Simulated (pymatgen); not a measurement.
# X-ray and neutron powder patterns of Pb₂Au

Pb₂Au in the tetragonal space group I4/mcm; a = 7.310 Å and c = 5.644 Å. Both patterns were computed from this one structure by kinematic theory, for Co Kα₁ radiation (1.7890 Å) and neutrons of 1.909 Å (nuclear scattering alone). The axis Q = 4π sin θ/λ doesn’t depend on the wavelength, so lines of the same planes stand at the same place.

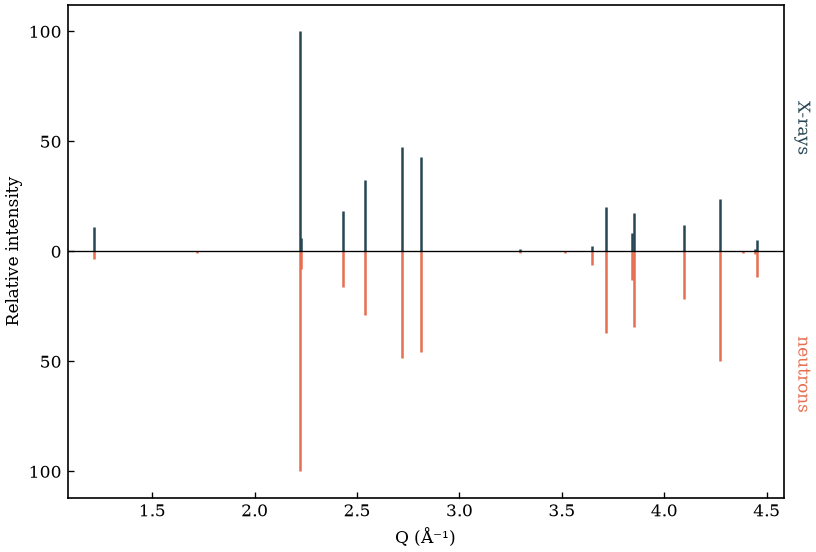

(211), at d = 2.829 Å, is the strongest line with both in the range shown. (332) goes from 24 % with X-rays to 50 % with neutrons. X-rays scatter from electrons, so Pb with 82 of them outweighs Au with 79, and the atoms' scattering falls off towards high Q. Neutrons scatter from nuclei, without such a fall-off, and with scattering lengths that have nothing to do with the number of electrons: 9.4 fm for Pb and 7.6 fm for Au. The X-ray pattern was computed with B factors of 0.8 to 1.0 Å², the neutron pattern with B factors of 0.9 to 1.1 Å². Both patterns are scaled to their strongest line in the range shown; lines under about 0.5 % are missing.

Measured cost of the runs behind these results (pymatgen, Pb2Au), all on 1 thread of Arm Neoverse V1, shared host:

| run | wall time |
| --- | --- |
| X-ray powder pattern | 1.5 s |
| neutron powder pattern | 1.5 s |
